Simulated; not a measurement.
## Single-point calculation of Ta2Co

Ta2Co (6 atoms in the cell), computed with DFT, PBE, plane waves, PAW, no spin polarisation.

The structure derives from a Materials Project entry. Figures and captions count atoms from 1; the log counts them from 0 in places.

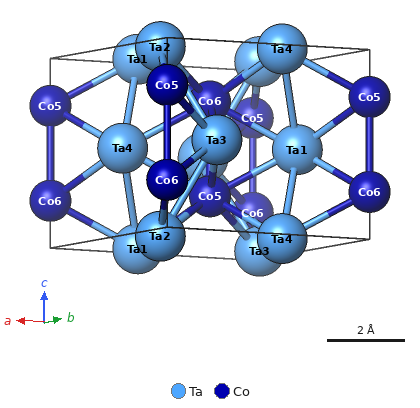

**Figure 1.** The structure as given in the input (ball-and-stick view of the cell 2 times as large as that of the calculation, set on its symmetry axes, seen at an oblique angle; atoms are numbered from 1 in the order of the input).

The input:
```yaml
crystal:
  lattice:
    - [-3.0421390431, 3.0421390431, 2.4827621954]
    - [3.0421390431, -3.0421390431, 2.4827621954]
    - [3.0421390431, 3.0421390431, -2.4827621954]
  atoms:
    - { symbol: Ta, position: [0.16135385, 0.66135385, 0.82270769] }
    - { symbol: Ta, position: [0.66135385, 0.83864616, 0.5] }
    - { symbol: Ta, position: [0.33864615, 0.16135385, 0.5] }
    - { symbol: Ta, position: [0.83864616, 0.33864615, 0.17729231] }
    - { symbol: Co, position: [0.75, 0.75, 0.0] }
    - { symbol: Co, position: [0.25, 0.25, 0.0] }
basis:
  ecutwfc: 420
kpoints:
  mp_grid: { grid: [10, 10, 10] }
hamiltonian:
  xc: pbe
scf:
  occupations: { method: gaussian, width: 0.1 }
  mixing: { algorithm: anderson, beta: 0.9 }
output:
  forces: true
  eigenvalues: true
  stress: true
```

Machine: 1 thread of Intel Xeon (Sapphire Rapids), 64 GiB of memory available, shared host.

Run as:
```bash
dft run input.yaml --threads 1 --pin off --max-ram 2560MiB --backend cpu --events-out ev --progress --plain --runs-dir out
```

Log:
```
Engine: dft, x86_64-unknown-linux-gnu
Pseudopotentials: kind: paw
Pseudopotential: Ta, paw, valence charge 13, recommended cutoff 420 eV (normal), Ta.paw
Pseudopotential: Co, paw, valence charge 17, recommended cutoff 420 eV (normal), Co.paw
Functional definition: PBE
  parameter kappa = 0.804
  parameter beta = 0.06672455060314922
  exchange = pbe_x(kappa = kappa, mu = beta*pi^2/3)
  correlation = pbe_c(beta = beta)
Crystal: 6 atoms, lattice volume = 91.908 Å³
Basis set: ecut = 420 eV, 1801 PW (Γ), exchange–correlation on 72×72×72 points (8 copies of the dense FFT grid, shifted against one another)
Bands: 52, of which v1, the nominal top of the filled ones, is band 43 counted from 1 (42 counted from 0)
Symmetry: 16 space group operations
Space group: I4/mcm (ITA 140), of the structure as read, at distance tolerance 4.5e-5 Å
k-points: 102 of 1000
Non-local potential: Ta, projectors of the file, l = 0: 3, l = 1: 2, l = 2: 2, l = 3: 1
Non-local potential: Co, projectors of the file, l = 0: 3, l = 1: 2, l = 2: 3, l = 3: 1
PAW form: soft (Blöchl's): semilocal exchange-correlation on the pseudo side does not see the compensation charge
PAW one-centre angular grid: Ta, 590 points (default); XC on 64 Gauss nodes
PAW one-centre angular grid: Co, 590 points (default); XC on 64 Gauss nodes
Initial density: superposition of atomic densities (neutral atoms: chi_scale 0, normalization atom), corrected by the library's trained network
Initial wavefunctions: pseudopotential atomic-orbital guess
Functional: x = pbe(κ = 0.804, μ = 0.2195149727645171), c = pbe(β = 0.06672455060314922)
SCF iter   1: F=—  HF=-49982.855441 eV  |F-HF|=—  |Δ(HF+E_count)|=         —  Δρ=7.31e-3  dr2=3.16e-2  ethr=1.77e-3  ⟨swp⟩=4.3  Hψ=17587  notcnv=0
preconditioner: auto → Kerker (q_TF=auto, 2.698 Å⁻¹)  [metal: Δε(μ)=0.007 eV  Ē_g=4.323 eV  σ=0.100 eV  W_gap=0.04  n_scr=34 (ndim 8)  ℏωp=23.9 eV  f_vac=0.000  D(μ)=4.50/eV (n_scr^D=46)]
SCF iter   2: F=—  HF=-49982.848772 eV  |F-HF|=—  |Δ(HF+E_count)|=   6.67e-3  Δρ=3.25e-3  dr2=5.71e-3  ethr=3.67e-5  ⟨swp⟩=2.5  Hψ=9224  notcnv=0  κ⁻¹=1.0e0(r=1)
SCF iter   3: F=—  HF=-49982.853597 eV  |F-HF|=—  |Δ(HF+E_count)|=   4.83e-3  Δρ=1.13e-2  dr2=9.84e-2  ethr=6.64e-6  ⟨swp⟩=2.0  Hψ=10096  notcnv=0  κ⁻¹=5.5e-2(r=2)
SCF iter   4: F=—  HF=-49982.847897 eV  |F-HF|=—  |Δ(HF+E_count)|=   5.70e-3  Δρ=1.70e-3  dr2=1.77e-3  ethr=6.64e-6  ⟨swp⟩=2.0  Hψ=10002  notcnv=0  κ⁻¹=9.0e-3(r=3)
SCF iter   5: F=—  HF=-49982.847723 eV  |F-HF|=—  |Δ(HF+E_count)|=   1.74e-4  Δρ=8.30e-4  dr2=5.05e-4  ethr=2.06e-6  ⟨swp⟩=1.2  Hψ=5127  notcnv=0  κ⁻¹=2.9e-4(r=4)
SCF iter   6: F=—  HF=-49982.847696 eV  |F-HF|=—  |Δ(HF+E_count)|=   2.70e-5  Δρ=3.97e-4  dr2=1.18e-4  ethr=5.87e-7  ⟨swp⟩=2.0  Hψ=6301  notcnv=0  κ⁻¹=4.0e-6(r=5)
SCF iter   7: F=—  HF=-49982.847713 eV  |F-HF|=—  |Δ(HF+E_count)|=   1.72e-5  Δρ=1.82e-4  dr2=2.46e-5  ethr=1.38e-7  ⟨swp⟩=1.0  Hψ=5079  notcnv=0  κ⁻¹=4.4e-7(r=6)
SCF iter   8: F=—  HF=-49982.847712 eV  |F-HF|=—  |Δ(HF+E_count)|=   7.31e-7  Δρ=8.74e-5  dr2=5.69e-6  ethr=2.86e-8  ⟨swp⟩=2.0  Hψ=6269  notcnv=0  κ⁻¹=1.0e-8(r=7)
SCF iter   9: F=—  HF=-49982.847712 eV  |F-HF|=—  |Δ(HF+E_count)|=   2.97e-7  Δρ=1.89e-5  dr2=2.60e-7  ethr=6.61e-9  ⟨swp⟩=1.1  Hψ=5089  notcnv=0  κ⁻¹=3.7e-9(r=7)
SCF iter  10: F=-49982.847712 eV  HF=-49982.847712 eV  |F-HF|=2.47e-9  |Δ(HF+E_count)|=   1.71e-8  Δρ=1.95e-6  dr2=2.87e-9  ethr=1.16e-10  ⟨swp⟩=8.6  Hψ=17764  notcnv=0
SCF 1 converged in 10 iterations: F = -49982.847712 eV  dr2 = 2.87e-9
  greatest PAW one-centre occupation: 1.000 electrons in one spin orbital (limit 2), on the Co atom at site 5 (counted from 0), in its partial waves of l = 0
```

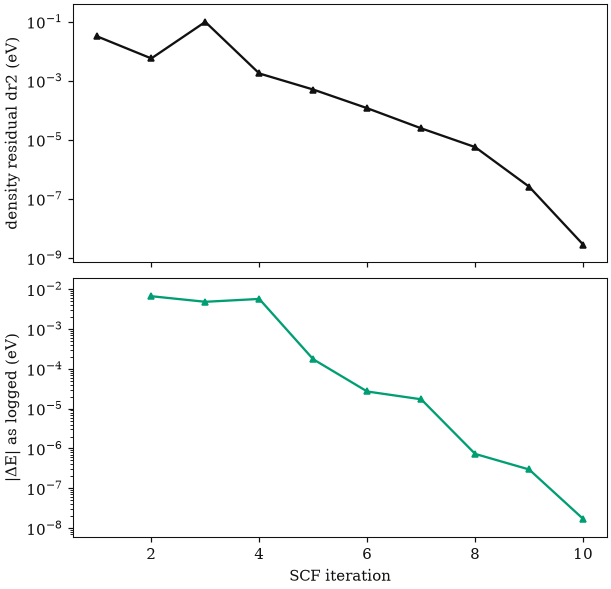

**Figure 2.** Convergence of the self-consistent field: density residual dr2 and size of the energy change against the SCF iteration. The residual comes down, with one marked jump up, by a factor of about 15, at step 3.

```
SCF converged after 10 iterations
Stability not checked: this state was not tested for a lower state beside it, because the mixer in use, unlike msr1, does not test its closes by its own steps (another_mixer; see scf.mixing.algorithm and scf.lower_state_search)
Free energy (F): -49982.847712 eV
Harris-Foulkes:  -49982.847712 eV  (|F-HF|=2.47e-9)
Internal energy: -49982.824612 eV  (E = F + TS)
E sigma→0 (E₀):  -49982.836162 eV
Entropy (-TS):   -0.023099 eV (-3.850 meV/atom)
Fermi energy:    19.296066 eV
--- Per-component energies (eV) ---
  E_band       = -867.385773
  E_kinetic    = 2381.780604
  E_local      = -9196.360583  (includes V_loc(G=0)·N_el)
  E_nonlocal   = 957.441925
  E_hartree    = 3824.690913
  E_xc         = -1196.078656
  E_vxc        = -1232.231890  (∫ρ·V_xc dr)
  E_paw        = -36614.555207  (= ΣΔE_a)
  E_vpaw       = -1427.404050  (= ΣTr[D̂ρ^β])
  E_aug_tail   = 0.000780  (compensation charges beyond the density's cutoff)
  E_ewald      = -10139.744388
  E_smearing   = -0.023099  (= −TS)
  E_closure    = -0.000000  (closes the sum)
  Σ components = -49982.847712   (vs F -49982.847712, Δ=0.00e0)
--- Forces (eV/Å), atoms counted from 1 ---
  atom   1  Ta    -0.05561953    -0.05561953     0.00000000
  atom   2  Ta     0.05561953    -0.05561953     0.00000000
  atom   3  Ta    -0.05561953     0.05561953     0.00000000
  atom   4  Ta     0.05561953     0.05561953     0.00000000
  atom   5  Co    -0.00000000     0.00000000     0.00000000
  atom   6  Co    -0.00000000     0.00000000     0.00000000
  max |Σ_I F_I| component: 4.86e-17 eV/Å
--- Stress (GPa, compression-positive) ---
        4.266580       0.000000      -0.000000
        0.000000       4.266580       0.000000
        0.000000      -0.000000       3.263681
  P = ⅓ Tr σ = 3.9323 GPa (39.323 kbar)
--- Band table (eV; the first three rows and the last of 102) ---
  k-point 0: bands = ["-75.6195", "-75.6004", "-48.2082", "-48.1606", "-48.1083", "-48.1083", "-39.0628", "-38.8815", "-38.8680", "-38.8680", "-38.8488", "-38.8488", "-15.0472", "-14.9633", "-14.8771", "-14.8771", "-14.8037", "-14.8037", "-14.6635", "-14.6270", "-14.5813", "-14.3128", "-14.3073", "-14.3073", "10.8086", "14.9371", "15.1304", "15.4802", "15.4802", "16.3216", "16.5199", "17.2542", "17.3536", "17.6332", "17.6665", "17.6665", "18.0610", "18.0610", "18.4542", "18.7501", "18.7501", "19.0179", "19.1309", "19.1309", "19.7700", "20.2954", "20.3808", "20.6607", "20.9293", "21.3212", "21.3212", "23.7861"]
  k-point 1: bands = ["-75.6196", "-75.6003", "-48.2065", "-48.1605", "-48.1101", "-48.1083", "-39.0627", "-38.8815", "-38.8680", "-38.8677", "-38.8488", "-38.8488", "-15.0383", "-14.9764", "-14.8930", "-14.8778", "-14.8023", "-14.7834", "-14.6576", "-14.6070", "-14.5885", "-14.3257", "-14.3163", "-14.3078", "10.9294", "14.9666", "14.9965", "15.5539", "15.6090", "16.1589", "16.5282", "16.9347", "17.2277", "17.6138", "17.6722", "18.0621", "18.0689", "18.1289", "18.3882", "18.6443", "18.6580", "19.0588", "19.0599", "19.1099", "19.7601", "20.3090", "20.4758", "20.6960", "21.0402", "21.3060", "21.3066", "23.8112"]
  k-point 2: bands = ["-75.6196", "-75.6003", "-48.2021", "-48.1599", "-48.1155", "-48.1084", "-39.0624", "-38.8815", "-38.8681", "-38.8671", "-38.8488", "-38.8487", "-15.0130", "-14.9972", "-14.9271", "-14.8796", "-14.7960", "-14.7451", "-14.6460", "-14.6054", "-14.5607", "-14.3745", "-14.3271", "-14.3096", "11.2819", "14.7347", "15.1640", "15.7052", "15.7596", "15.7869", "16.4536", "16.5711", "17.1647", "17.4027", "17.6251", "18.0844", "18.1255", "18.2800", "18.3690", "18.5944", "18.6738", "18.8502", "19.0676", "19.1021", "19.6965", "20.3437", "20.6576", "20.9069", "21.2737", "21.2874", "21.3556", "23.5610"]
  k-point 101: bands = ["-75.6196", "-75.6002", "-48.1493", "-48.1493", "-48.1476", "-48.1420", "-39.0607", "-38.8816", "-38.8656", "-38.8656", "-38.8484", "-38.8484", "-15.1385", "-15.0462", "-14.8910", "-14.7406", "-14.7158", "-14.7158", "-14.7026", "-14.5256", "-14.4613", "-14.4613", "-14.4090", "-14.4090", "14.6826", "14.6826", "14.8078", "14.8102", "15.1892", "16.3634", "16.3634", "16.6801", "16.7075", "16.7710", "16.9012", "17.3055", "17.5449", "17.5449", "17.8776", "18.0051", "18.6870", "18.8267", "18.8267", "20.3151", "20.4594", "20.4594", "20.6636", "21.3161", "21.9755", "21.9755", "21.9884", "22.4330"]
```

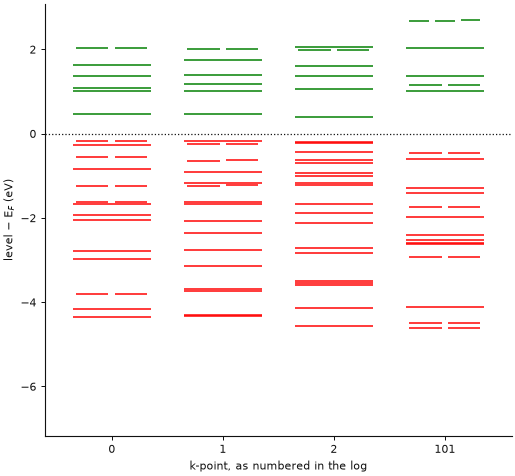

**Figure 3.** Kohn–Sham levels near the Fermi level (dotted) at the few k-points that the log prints; levels within 0.02 eV of each other stand side by side. The system is metallic on the full mesh.

Summary:

- outcome: converged
- space group (tolerance 0.01 Å): I4/mcm (140)
- electrons treated: 86
- free energy: −49982.8477 eV
- Fermi energy: 19.296 eV
- gap on the k-point mesh: none (metallic)
- pressure: 3.93 GPa
- largest force (length of the vector): 0.079 eV/Å
- wall time: 19 s
- peak memory: 0.66 GiB

Settings chosen away from the usual ones: scf.mixing.algorithm set to anderson; scf.mixing.beta set to 0.9. The run has no spin polarisation, so a magnetic state may lie lower. Spin–orbit coupling is left out, which matters for Ta.
